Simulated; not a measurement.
**Run report: Si, single-point calculation**

System: Si (Fd-3m, 2 atoms in the cell).
Method: DFT PBE, scalar-relativistic, plane waves, PAW, no spin polarisation.

The structure derives from an entry of the Crystallography Open Database. Figures and captions count atoms from 1; the log counts them from 0 in places.

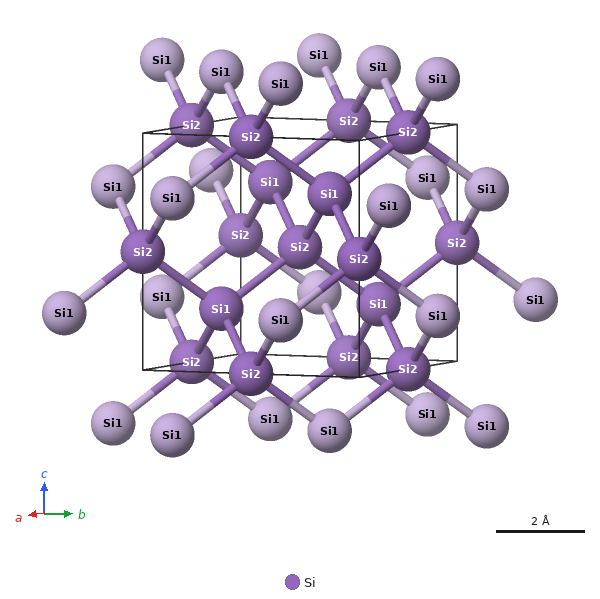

**Figure 1.** The input geometry (ball-and-stick view of the cell 4 times as large as that of the calculation, set on its symmetry axes, seen at an oblique angle; neighbours outside the cell are drawn fainter; atoms are numbered from 1 in the order of the input).

The input:
```yaml
crystal:
  lattice:
    - [0.0, 2.71356, 2.71356]
    - [2.71356, 0.0, 2.71356]
    - [2.71356, 2.71356, 0.0]
  atoms:
    - { symbol: Si, position: [0.75, 0.75, 0.75] }
    - { symbol: Si, position: [0.5, 0.5, 0.5] }
basis:
  ecutwfc: 420
  ecutrho_ratio: 4
kpoints:
  mp_grid: { grid: [6, 6, 6] }
hamiltonian:
  xc: pbe
scf:
  occupations: { method: gaussian, width: 0.05 }
output:
  forces: true
  stress: true
  eigenvalues: true
```

Hardware: 1 thread of Arm Neoverse V1, 24 GiB of memory available, shared host.

Launched with:
```bash
dft run input.yaml --threads 1 --pin off --max-ram 2560MiB --backend cpu --events-out ev --progress --plain --runs-dir out
```

Log:
```
Engine: dft, aarch64-unknown-linux-gnu
Pseudopotentials: kind: paw
Pseudopotential: Si, paw, valence charge 4, recommended cutoff 420 eV (normal), Si.paw
Functional definition: PBE
  parameter kappa = 0.804
  parameter beta = 0.06672455060314922
  exchange = pbe_x(kappa = kappa, mu = beta*pi^2/3)
  correlation = pbe_c(beta = beta)
Crystal: 2 atoms, lattice volume = 39.962 Å³
Basis set: ecut = 420 eV, 749 PW (Γ), exchange–correlation on 54×54×54 points (8 copies of the dense FFT grid, shifted against one another)
Bands: 8, of which v1, the nominal top of the filled ones, is band 4 counted from 1 (3 counted from 0)
Symmetry: 48 space group operations
Space group: Fd-3m (ITA 227), of the structure as read, at distance tolerance 3.4e-5 Å
k-points: 16 of 216
Non-local potential: Si, projectors of the file, l = 0: 2, l = 1: 2, l = 2: 2
PAW form: soft (Blöchl's): semilocal exchange-correlation on the pseudo side does not see the compensation charge
PAW one-centre angular grid: Si, 110 points (default); XC on 64 Gauss nodes
Initial density: superposition of atomic densities (neutral atoms: chi_scale 0, normalization atom), corrected by the library's trained network
Initial wavefunctions: pseudopotential atomic-orbital guess
Functional: x = pbe(κ = 0.804, μ = 0.2195149727645171), c = pbe(β = 0.06672455060314922)
SCF iter   1: F=—  HF=-1271.589468 eV  |F-HF|=—  |Δ(HF+E_count)|=         —  Δρ=8.71e-4  dr2=1.66e-4  ethr=1.77e-3  ⟨swp⟩=5.7  Hψ=1131  notcnv=0
preconditioner: auto → none  [insulator: Δε(μ)=0.706 eV  Ē_g=9.490 eV  σ=0.050 eV  W_gap=1.00  n_scr=8 (ndim 8)  ℏωp=16.6 eV  f_vac=0.000  D(μ)=0.00/eV (n_scr^D=0)  ε∞_Penn≈4.1]
SCF iter   2: F=—  HF=-1271.589786 eV  |F-HF|=—  |Δ(HF+E_count)|=   3.18e-4  Δρ=3.90e-4  dr2=3.29e-5  ethr=2.08e-6  ⟨swp⟩=2.2  Hψ=326  notcnv=0
SCF iter   3: F=—  HF=-1271.589827 eV  |F-HF|=—  |Δ(HF+E_count)|=   4.09e-5  Δρ=7.86e-5  dr2=1.82e-6  ethr=4.11e-7  ⟨swp⟩=2.1  Hψ=191  notcnv=0
SCF iter   4: F=—  HF=-1271.589827 eV  |F-HF|=—  |Δ(HF+E_count)|=   1.94e-7  Δρ=3.83e-5  dr2=4.03e-7  ethr=2.27e-8  ⟨swp⟩=1.0  Hψ=128  notcnv=0
iter 5 did not close the SCF: its close was put off for the readings that it lacked (scf_convergence_deferred on its scf_iter line)
SCF iter   5: F=-1271.589827 eV  HF=-1271.589827 eV  |F-HF|=1.04e-10  |Δ(HF+E_count)|=   1.64e-7  Δρ=2.09e-6  dr2=1.33e-9  ethr=5.04e-9  ⟨swp⟩=2.8  Hψ=199  notcnv=0
SCF iter   6: F=-1271.589827 eV  HF=-1271.589827 eV  |F-HF|=6.37e-12  |Δ(HF+E_count)|=  6.82e-13  Δρ=3.45e-7  dr2=3.08e-11  ethr=1.66e-11  ⟨swp⟩=1.0  Hψ=381  notcnv=0
SCF 1 converged in 6 iterations: F = -1271.589827 eV  dr2 = 3.08e-11
  greatest PAW one-centre occupation: 0.633 electrons in one spin orbital (limit 2), on the Si atom at site 1 (counted from 0), in its partial waves of l = 0
SCF converged after 6 iterations
Free energy (F): -1271.589827 eV
Harris-Foulkes:  -1271.589827 eV  (|F-HF|=6.37e-12)
Internal energy: -1271.589827 eV  (E = F + TS)
E sigma→0 (E₀):  -1271.589827 eV
Fermi energy:    6.608072 eV
--- Per-component energies (eV) ---
  E_band       = 9.523212
  E_kinetic    = 81.018447
  E_local      = -54.789348  (includes V_loc(G=0)·N_el)
  E_nonlocal   = 52.029600
  E_hartree    = 14.950728
  E_xc         = -110.472134
  E_vxc        = -93.616239  (∫ρ·V_xc dr)
  E_paw        = -1025.644568  (= ΣΔE_a)
  E_vpaw       = -5.020686  (= ΣTr[D̂ρ^β])
  E_aug_tail   = 0.000012  (compensation charges beyond the density's cutoff)
  E_ewald      = -228.682563
  E_smearing   = -0.000000  (= −TS)
  E_closure    = -0.000000  (closes the sum)
  Σ components = -1271.589827   (vs F -1271.589827, Δ=0.00e0)
--- Forces (eV/Å), atoms counted from 1 ---
  atom   1  Si    -0.00000000     0.00000000     0.00000000
  atom   2  Si    -0.00000000     0.00000000     0.00000000
  max |Σ_I F_I| component: 7.40e-17 eV/Å
--- Stress (GPa, compression-positive) ---
        2.292868       0.000000      -0.000000
        0.000000       2.292868      -0.000000
       -0.000000      -0.000000       2.292868
  P = ⅓ Tr σ = 2.2929 GPa (22.929 kbar)
--- Band table (eV; the first three rows and the last of 16) ---
  k-point 0: bands = ["-5.7183", "6.2585", "6.2585", "6.2585", "8.8167", "8.8167", "8.8167", "9.6458"]
  k-point 1: bands = ["-5.3564", "3.8752", "5.8067", "5.8067", "8.6119", "9.4656", "9.4656", "11.7278"]
  k-point 2: bands = ["-4.3388", "0.9175", "5.2558", "5.2558", "8.0250", "9.7602", "9.7602", "14.1289"]
  k-point 15: bands = ["-1.4455", "-1.4455", "2.6050", "2.6050", "9.0030", "9.0030", "13.0244", "13.0244"]
```

Results in brief:

- outcome: converged
- space group (tolerance 0.01 Å): Fd-3m (227)
- electrons treated: 8
- free energy: −1271.5898 eV
- Fermi energy: 6.608 eV
- gap on the k-point mesh: 0.70 eV
- pressure: 2.29 GPa
- largest force (length of the vector): under 0.001 eV/Å
- wall time: 0.58 s
- peak memory: 0.25 GiB
